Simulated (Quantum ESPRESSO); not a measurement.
# CaF2 (Fluorite): phonons by level of theory, part 3 of 5

Aim: how far do the phonons of CaF2 (Fluorite) hang on the functional and the potentials?

Quantum ESPRESSO 7.5; DFT LDA, scalar-relativistic, plane waves, PseudoDojo norm-conserving pseudopotentials.

So far, mean static dielectric tensor (ions relaxed, fixed cell): step 6 (zone-centre analysis) 7.25.

## (8) Relaxing the cell and atoms, PBE, PseudoDojo NC

Each level has its own equilibrium cell, and frequencies belong to that cell.

The potential files change with the level, under the same file names as before.

This step: DFT PBE, scalar-relativistic, plane waves, PseudoDojo norm-conserving pseudopotentials (Quantum ESPRESSO 7.5).

relax.in

```
 &control
    calculation='vc-relax',
    prefix='x',
    outdir='./tmp',
    pseudo_dir='./pseudo',
    tprnfor=.true.,
    tstress=.true.,
    forc_conv_thr=2.0d-05,
    etot_conv_thr=1.0d-07,
    nstep=40,
 /
 &system
    ibrav=0,
    nat=3,
    ntyp=2,
    ecutwfc=101,
    occupations='fixed',
    nbnd=14,
 /
 &electrons
    conv_thr=1.0d-11,
    mixing_beta=0.7,
    electron_maxstep=100,
 /
 &ions
 /
 &cell
    press_conv_thr=0.2,
 /
ATOMIC_SPECIES
 Ca     40.0780  Ca.upf
 F      18.9984  F.upf
CELL_PARAMETERS angstrom
     0.000000000    2.660210951    2.660210951
     2.660210951    0.000000000    2.660210951
     2.660210951    2.660210951    0.000000000
ATOMIC_POSITIONS crystal
 Ca     0.000000000   0.000000000   0.000000000
 F      0.250000000   0.250000000   0.250000000
 F      0.750000000   0.750000000   0.750000000
K_POINTS automatic
 6 6 6 0 0 0
```

Run with:

```sh
> OMP_NUM_THREADS=1 mpirun -n 4 pw.x -nk 4 -in relax.in > relax.out
```

The log of the run:

```text
[banners, grids, parts of the stress and lines that vanish by symmetry left out]
[banner, memory and clock lines left out]
Program PWSCF v.7.5

[...]
kinetic-energy cutoff     =     101.0000  Ry
     charge density cutoff     =     404.0000  Ry
     scf convergence threshold =      1.0E-11
[...]
energy convergence thresh.=      1.0E-07
     force convergence thresh. =      2.0E-05
     press convergence thresh. =      2.0E-01
     Exchange-correlation= PBE
                           (   1   4   3   4   0   0   0)
[...]
48 Sym. Ops., with inversion, found
[...]
number of k points=    16
[...]
End of self-consistent calculation
[...]
highest occupied, lowest unoccupied level (ev):     4.1964   12.0172
!    total energy              =    -176.56310436 Ry
[...]
convergence has been achieved in  12 iterations
[...]
press convergence thresh. =      2.0E-01
     Exchange-correlation= PBE
                           (   1   4   3   4   0   0   0)
[...]
48 Sym. Ops., with inversion, found
[...]
number of k points=    16
[...]
c_bands:  1 eigenvalues not converged
     c_bands:  1 eigenvalues not converged
     c_bands:  1 eigenvalues not converged
[...]
End of self-consistent calculation
[...]
highest occupied, lowest unoccupied level (ev):     3.1787   10.3736
!    total energy              =    -176.57150014 Ry
[...]
convergence has been achieved in  14 iterations
[...]
atom    1 type  1   force =     0.00000000    0.00000000    0.00000000
     atom    2 type  2   force =    -0.00000000   -0.00000000    0.00000000
     atom    3 type  2   force =     0.00000000   -0.00000000   -0.00000000
     Total force =     0.000000     Total SCF correction =     0.000000
[...]
total   stress  (Ry/bohr**3)                   (kbar)     P=        0.03
[...]
XML data file, charge density, pseudopotentials, collected wavefunctions
```

Run time: 38 s. Hardware: 4 MPI ranks of Arm Neoverse V1, shared host; 2.6 min of CPU time.

Step by step:

```csv
step,energy less that of the first step (eV),largest force (eV/Å),pressure (GPa),volume (Å³)
1,0.0000,0.0000,9.95,37.65
2,-0.0861,0.0000,4.49,39.59
3,-0.1133,0.0000,0.64,41.35
4,-0.1139,0.0000,0.05,41.65
5,-0.1139,0.0000,0.00,41.68
6,-0.1139,0.0000,0.00,41.68
7,-0.1142,0.0000,0.00,41.68
```

```csv
"conventional cell, symmetrised",before,after,change
a (Å),5.320,5.504,+3.4 %
b (Å),5.320,5.504,+3.4 %
c (Å),5.320,5.504,+3.4 %
volume (Å³/atom),12.55,13.89,+10.7 %
```

The relaxed structure:

```xyz
3
Lattice="0.0000 2.7519 2.7519 2.7519 0.0000 2.7519 2.7519 2.7519 0.0000" Properties=species:S:1:pos:R:3 pbc="T T T"
Ca    0.0000    0.0000    0.0000
F     1.3759    1.3759    1.3759
F     4.1278    4.1278    4.1278
```

Read from the output:

```
volume per atom   : 13.89 Å³
pressure          : 0.003000 GPa
gap on the k-mesh : 7.195 eV
```

The volume changes by +10.7 % from the cell with which this run began.

## (9) Self-consistent run for the response, PBE, PseudoDojo NC

scf.in

```
 &control
    calculation='scf',
    prefix='x',
    outdir='./tmp',
    pseudo_dir='./pseudo',
    tprnfor=.true.,
    tstress=.true.,
 /
 &system
    ibrav=0,
    nat=3,
    ntyp=2,
    ecutwfc=84.0,
    occupations='fixed',
    nbnd=14,
 /
 &electrons
    conv_thr=1.0d-12,
    mixing_beta=0.7,
    electron_maxstep=100,
 /
ATOMIC_SPECIES
 Ca     40.0780  Ca.upf
 F      18.9984  F.upf
CELL_PARAMETERS angstrom
     0.000000000    2.751870766    2.751870766
     2.751870766    0.000000000    2.751870766
     2.751870766    2.751870766    0.000000000
ATOMIC_POSITIONS crystal
 Ca     0.000000000   0.000000000   0.000000000
 F      0.250000000   0.250000000   0.250000000
 F      0.750000000   0.750000000   0.750000000
K_POINTS automatic
 6 6 6 0 0 0
```

Run with:

```sh
> OMP_NUM_THREADS=1 mpirun -n 4 pw.x -nk 4 -in scf.in > scf.out
```

The log of the run:

```text
[banners, grids, parts of the stress and lines that vanish by symmetry left out]
[banner, memory and clock lines left out]
Program PWSCF v.7.5

[...]
kinetic-energy cutoff     =      84.0000  Ry
     charge density cutoff     =     336.0000  Ry
     scf convergence threshold =      1.0E-12
[...]
Exchange-correlation= PBE
                           (   1   4   3   4   0   0   0)
[...]
48 Sym. Ops., with inversion, found
[...]
number of k points=    16
[...]
End of self-consistent calculation
[...]
highest occupied, lowest unoccupied level (ev):     3.1787   10.3736
!    total energy              =    -176.57145471 Ry
[...]
convergence has been achieved in  12 iterations
[...]
atom    1 type  1   force =     0.00000000   -0.00000000    0.00000000
     atom    2 type  2   force =    -0.00000000    0.00000000   -0.00000000
     atom    3 type  2   force =     0.00000000   -0.00000000    0.00000000
     Total force =     0.000000     Total SCF correction =     0.000000
[...]
total   stress  (Ry/bohr**3)                   (kbar)     P=        0.01
[...]
XML data file, charge density, pseudopotentials, collected wavefunctions
```

Wall time 7.2 s (4 MPI ranks).

This step gave:

| Property | Result |
| --- | --- |
| pressure | 0.001 GPa |

## (10) Linear response at Γ, PBE, PseudoDojo NC

It starts from a fresh copy of the ground state of step 9.

ph.in

```
phonons
 &inputph
    prefix='x',
    outdir='./tmp',
    fildyn='g.dyn',
    tr2_ph=1.0d-18,
    epsil=.true.,
 /
0.000000000000 0.000000000000 0.000000000000
```

Run with:

```sh
> OMP_NUM_THREADS=1 mpirun -n 4 ph.x -nk 4 -in ph.in > ph.out
```

The log of the run:

```text
[banners, grids, parts of the stress and lines that vanish by symmetry left out]
[banner, memory and clock lines left out]
Program PHONON v.7.5

[...]
Exchange-correlation= PBE
                           (   1   4   3   4   0   0   0)
[...]
kinetic-energy cut-off    =      84.0000  Ry
     charge density cut-off    =     336.0000  Ry
     convergence threshold     =      1.0E-18
[...]
Exchange-correlation= PBE
                           (   1   4   3   4   0   0   0)
[...]
q = (   0.0000000   0.0000000   0.0000000 )
     49 Sym.Ops. (with q -> -q+G )
     G cutoff =  460.3237  (  29363 G-vectors)     FFT grid: ( 45, 45, 45)
     number of k points=    16
[...]
Mode symmetry, O_h (m-3m)  point group:
[...]
Dielectric constant
[...]
End of electric fields calculation
          Dielectric constant in cartesian axis
          (       2.257254538      -0.000000000      -0.000000000 )
[...]
Effective charges Sum: Mean:        0.00087
[...]
Effective charges (d Force / dE) in cartesian axis with asr applied:
           atom    1  Ca    Mean Z*:        2.36492
[...]
atom    2  F     Mean Z*:       -1.18246
[...]
atom    3  F     Mean Z*:       -1.18246
[...]
q = (    0.000000000   0.000000000   0.000000000 )
[...]
freq (    1) =       0.149446 [THz] =       4.984975 [cm-1]
     freq (    2) =       0.149446 [THz] =       4.984975 [cm-1]
     freq (    3) =       0.149446 [THz] =       4.984975 [cm-1]
     freq (    4) =       6.877236 [THz] =     229.399892 [cm-1]
     freq (    5) =       6.877236 [THz] =     229.399892 [cm-1]
     freq (    6) =       6.877236 [THz] =     229.399892 [cm-1]
     freq (    7) =       9.190346 [THz] =     306.556954 [cm-1]
     freq (    8) =       9.190346 [THz] =     306.556954 [cm-1]
     freq (    9) =       9.190346 [THz] =     306.556954 [cm-1]
[...]
Mode symmetry, O_h (m-3m)  point group:
     freq (   1-   3) =          5.0  [cm-1]   --> T_1u G_15  G_4- I
     freq (   4-   6) =        229.4  [cm-1]   --> T_1u G_15  G_4- I
     freq (   7-   9) =        306.6  [cm-1]   --> T_2g G_25' G_5+ R
```

It took 2.5 min on 4 MPI ranks.

Read from the output:

```yaml
largest_acoustic_frequency_at_the_zone_centre_before_the_sum_rule: 4.98 cm⁻¹
highest_optical_zone_centre_mode_no_lo_to_term: 306.6 cm⁻¹
lowest_optical_zone_centre_mode: 229.4 cm⁻¹
mean_high_frequency_dielectric_constant: 2.257
largest_born_charge_in_size_third_of_the_trace: 2.365 e
```

Born charge (rows field, columns displacement), before the sum rule (e), principal values of the symmetric part by kind of site:

```csv
atom,atoms with these values,low,middle,high,mean
Ca1,1,2.37,2.37,2.37,2.37
F2,2,-1.18,-1.18,-1.18,-1.18
```

In full for Ca1:

```
2.37 0.00 0.00
0.00 2.37 0.00
0.00 0.00 2.37
```

The acoustic modes at Γ come out as far as 5.0 cm⁻¹ from zero, where they should vanish, a small numerical error; the Born charges miss their sum rule by 8.7e-4 e, which is good.

## (11) Zone-centre analysis, PBE, PseudoDojo NC

dynmat.in

```
 &input
    fildyn='g.dyn',
    asr='simple',
    fileig='dynmat.eig',
    lperm=.true.,
 /
```

Run with:

```sh
> dynmat.x -in dynmat.in > dynmat.out
```

The log of the run:

```text
[banners, grids, parts of the stress and lines that vanish by symmetry left out]
[banner, memory and clock lines left out]
Program DYNMAT v.7.5

     Reading Dynamical Matrix from file g.dyn
     ...Force constants read
     ...epsilon and Z* read
     A direction for q was not specified:TO-LO splitting will be absent

     Polarizability (A^3 units)
     multiply by 0.704680 for Clausius-Mossotti correction
         4.169917   -0.000000   -0.000000
        -0.000000    4.169917   -0.000000
[...]
IR activities are in (D/A)^2/amu units

# mode   [cm-1]    [THz]      IR
    1     -0.00   -0.0000    0.0000
    2     -0.00   -0.0000    0.0000
[...]
8    306.52    9.1893    0.0000
    9    306.52    9.1893    0.0000

Electronic dielectric permittivity tensor (relative, adimensional)
[...]
... with zone-center polar mode contributions
[...]
-0.000000    8.693277    0.000000
        -0.000000    0.000000    8.693277

[end of the log left out, with the tail of the file of modes that dynmat.x writes under the same name]
```

The job ended after 0.44 s (1 thread).

Read from the output:

```
highest optical zone-centre mode (no LO-TO term) : 306.5 cm⁻¹
lowest optical zone-centre mode                  : 229.3 cm⁻¹
mean static dielectric constant                  : 8.693
```

Unit eigenvectors of the mass-weighted matrix after the sum rule; no LO-TO term. Modes at Γ, with each element's share of the kinetic energy:

```csv
mode,frequency (cm⁻¹),symmetry,Ca %,F %
1,0.0,acoustic,51,49
2,0.0,acoustic,51,49
3,0.0,acoustic,51,49
4,229.4,T1u,49,51
5,229.4,T1u,49,51
6,229.4,T1u,49,51
7,306.5,T2g,0,100
8,306.5,T2g,0,100
9,306.5,T2g,0,100
```

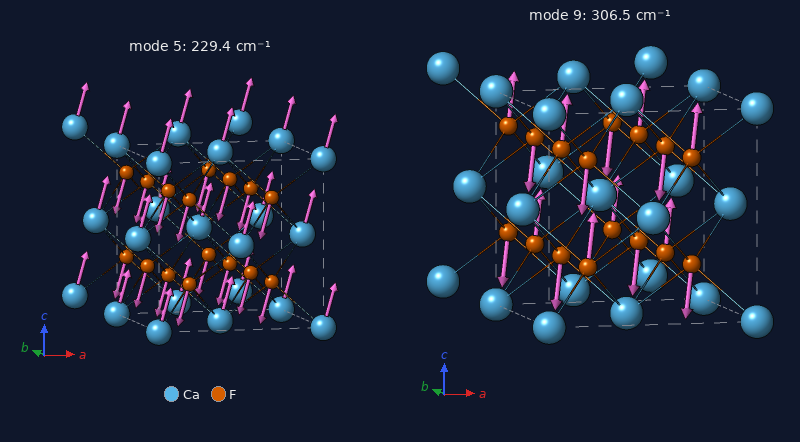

Displacement patterns of modes 5 and 9 at Γ; arrows are exaggerated. 1×2×1 conventional cells are drawn. Some periodic images of atoms are drawn too.

With PBE and PseudoDojo NC the highest optical mode lies at 307 cm⁻¹, -9.7 % from the first level, in a cell 10.7 % larger.

## (12) A frozen mode, PBE, PseudoDojo NC

The atoms are moved along one mode, by 0.015 Å at most in any Cartesian component, and the restoring forces give its frequency without the response code: a check of the response kernel of this functional.

frozen.in

```
 &control
    calculation='scf',
    prefix='x',
    outdir='./tmp',
    pseudo_dir='./pseudo',
    tprnfor=.true.,
 /
 &system
    ibrav=0,
    nat=3,
    ntyp=2,
    ecutwfc=84.0,
    occupations='fixed',
    nbnd=14,
 /
 &electrons
    conv_thr=1.0d-11,
    mixing_beta=0.7,
    electron_maxstep=100,
 /
ATOMIC_SPECIES
 Ca     40.0780  Ca.upf
 F      18.9984  F.upf
CELL_PARAMETERS angstrom
     0.000000000    2.751870766    2.751870766
     2.751870766    0.000000000    2.751870766
     2.751870766    2.751870766    0.000000000
ATOMIC_POSITIONS crystal
 Ca     0.000000000   0.000000000   0.000000000
 F      0.252697045   0.252753792   0.248095044
 F      0.747302955   0.747246208   0.751904956
K_POINTS automatic
 6 6 6 0 0 0
```

Run with:

```sh
> OMP_NUM_THREADS=1 mpirun -n 4 pw.x -nk 4 -in frozen.in > frozen.out
```

The log of the run:

```text
[banner, memory and clock lines left out]
Program PWSCF v.7.5

     Message from routine setup:
     using ibrav=0 with symmetry is DISCOURAGED, use correct ibrav instead

     G-vector sticks info

     bravais-lattice index     =            0
     lattice parameter (alat)  =       7.3543  a.u.
     unit-cell volume          =     281.2618 (a.u.)^3
     number of atoms/cell      =            3
     number of atomic types    =            2
     number of electrons       =        24.00
     number of Kohn-Sham states=           14
     kinetic-energy cutoff     =      84.0000  Ry
     charge density cutoff     =     336.0000  Ry
     scf convergence threshold =      1.0E-11
     mixing beta               =       0.7000
     number of iterations used =            8  plain     mixing
     Exchange-correlation= PBE
                           (   1   4   3   4   0   0   0)

     celldm(1)=   7.354309  celldm(2)=   0.000000  celldm(3)=   0.000000
     celldm(4)=   0.000000  celldm(5)=   0.000000  celldm(6)=   0.000000

     crystal axes: (cart. coord. in units of alat)
               a(1) = (   0.000000   0.707107   0.707107 )
               a(2) = (   0.707107   0.000000   0.707107 )
               a(3) = (   0.707107   0.707107   0.000000 )

     reciprocal axes: (cart. coord. in units 2 pi/alat)
               b(1) = ( -0.707107  0.707107  0.707107 )
               b(2) = (  0.707107 -0.707107  0.707107 )
               b(3) = (  0.707107  0.707107 -0.707107 )

     PseudoPot. # 1 for Ca read from file:
     ./pseudo/Ca.upf
     Pseudo is Norm-conserving + core correction, Zval = 10.0
     Using radial grid of 1766 points,  6 beta functions with:
                l(1) =   0
                l(2) =   0
                l(3) =   1
                l(4) =   1
                l(5) =   2
                l(6) =   2

     PseudoPot. # 2 for F  read from file:
     ./pseudo/F.upf
     Pseudo is Norm-conserving + core correction, Zval =  7.0
     Using radial grid of  832 points,  5 beta functions with:
                l(1) =   0
                l(2) =   0
                l(3) =   1
                l(4) =   1
                l(5) =   2

     atomic species   valence    mass     pseudopotential
     Ca               10.00    40.07800     Ca( 1.00)
     F                 7.00    18.99840     F ( 1.00)

      2 Sym. Ops., with inversion, found

   Cartesian axes

     site n.     atom                  positions (alat units)
         1        Ca     tau(   1) = (   0.0000000   0.0000000   0.0000000  )
         2        F      tau(   2) = (   0.3541536   0.3541135   0.3574077  )
         3        F      tau(   3) = (   1.0600600   1.0601001   1.0568058  )

     number of k points=   112

     Number of k-points >= 100: set verbosity='high' to print them.

     Dense  grid:    29363 G-vectors     FFT dimensions: (  45,  45,  45)

     Initial potential from superposition of free atoms

     starting charge      23.9951, renormalised to      24.0000
     Starting wfcs are   13 randomized atomic wfcs +    1 random wfcs

     per-process dynamical memory:    47.4 Mb

     Self-consistent Calculation

     iteration #  1     ecut=    84.00 Ry     beta= 0.70
     Davidson diagonalization with overlap
     ethr =  1.00E-02,  avg # of iterations =  6.6

     total energy              =    -176.40231435 Ry
     estimated scf accuracy    <       0.34812399 Ry

     iteration #  2     ecut=    84.00 Ry     beta= 0.70
     Davidson diagonalization with overlap
     ethr =  1.45E-03,  avg # of iterations =  4.1

     total energy              =    -176.50493446 Ry
     estimated scf accuracy    <       0.31640913 Ry

     iteration #  3     ecut=    84.00 Ry     beta= 0.70
     Davidson diagonalization with overlap
     ethr =  1.32E-03,  avg # of iterations =  2.0

     total energy              =    -176.56792971 Ry
     estimated scf accuracy    <       0.00212279 Ry

     iteration #  4     ecut=    84.00 Ry     beta= 0.70
     Davidson diagonalization with overlap
     c_bands:  1 eigenvalues not converged
     ethr =  8.84E-06,  avg # of iterations = 11.0

     total energy              =    -176.57156061 Ry
     estimated scf accuracy    <       0.00343162 Ry

     iteration #  5     ecut=    84.00 Ry     beta= 0.70
     Davidson diagonalization with overlap
     ethr =  8.84E-06,  avg # of iterations =  1.8

     total energy              =    -176.57114951 Ry
     estimated scf accuracy    <       0.00124209 Ry

     iteration #  6     ecut=    84.00 Ry     beta= 0.70
     Davidson diagonalization with overlap
     ethr =  5.18E-06,  avg # of iterations =  3.4

     total energy              =    -176.57130804 Ry
     estimated scf accuracy    <       0.00007280 Ry

     iteration #  7     ecut=    84.00 Ry     beta= 0.70
     Davidson diagonalization with overlap
     c_bands:  2 eigenvalues not converged
     c_bands:  1 eigenvalues not converged
     ethr =  3.03E-07,  avg # of iterations =  6.2

     total energy              =    -176.57134083 Ry
     estimated scf accuracy    <       0.00000039 Ry

     iteration #  8     ecut=    84.00 Ry     beta= 0.70
     Davidson diagonalization with overlap
     c_bands:  2 eigenvalues not converged
     ethr =  1.63E-09,  avg # of iterations =  5.7

     total energy              =    -176.57134117 Ry
     estimated scf accuracy    <       0.00000062 Ry

     iteration #  9     ecut=    84.00 Ry     beta= 0.70
     Davidson diagonalization with overlap
     ethr =  1.63E-09,  avg # of iterations =  2.4

     total energy              =    -176.57134129 Ry
     estimated scf accuracy    <          1.7E-09 Ry

     iteration # 10     ecut=    84.00 Ry     beta= 0.70
     Davidson diagonalization with overlap
     ethr =  7.13E-12,  avg # of iterations =  5.9

     total energy              =    -176.57134130 Ry
     estimated scf accuracy    <          8.5E-10 Ry

     iteration # 11     ecut=    84.00 Ry     beta= 0.70
     Davidson diagonalization with overlap
     ethr =  3.53E-12,  avg # of iterations =  2.0

     End of self-consistent calculation

     Number of k-points >= 100: set verbosity='high' to print the bands.

     highest occupied, lowest unoccupied level (ev):     3.1802   10.3723

!    total energy              =    -176.57134130 Ry
     estimated scf accuracy    <          2.4E-13 Ry

     The total energy is the sum of the following terms:
     one-electron contribution =     -65.79020657 Ry
     hartree contribution      =      45.41096462 Ry
     xc contribution           =     -37.05482132 Ry
     ewald contribution        =    -119.13727802 Ry

     convergence has been achieved in  11 iterations

     Forces acting on atoms (cartesian axes, Ry/au):

     atom    1 type  1   force =     0.00000000    0.00000000    0.00000000
     atom    2 type  2   force =    -0.00058162   -0.00054070   -0.00383158
     atom    3 type  2   force =     0.00058162    0.00054070    0.00383158

     Total force =     0.005534     Total SCF correction =     0.000000

     XML data file, charge density, pseudopotentials, collected wavefunctions
```

The job ended after 38 s (4 MPI ranks; 2.5 min of CPU time).

Numbers from this step:

| Quantity | Value |
| --- | --- |
| gap on the k-mesh | 7.192 eV |
| frequency from the forces | 306.4 cm⁻¹ |
| frequency from linear response | 306.5 cm⁻¹ |

The forces give 306.4 cm⁻¹ against 306.5 cm⁻¹ from linear response after the sum rule.

(Continued in part 4 of 5.)

[Host names and launcher messages were left out of these logs when they were recorded.]

[Logs are printed without paths, hosts, clocks, repeated set-up lines and the standing remarks that a program may print on its own settings, such as how far it seeks lower states.]

[Hosts, paths, dates, database ids (printed as entryN), source tags and the programs' standing remarks are cut or masked in the printed files.]
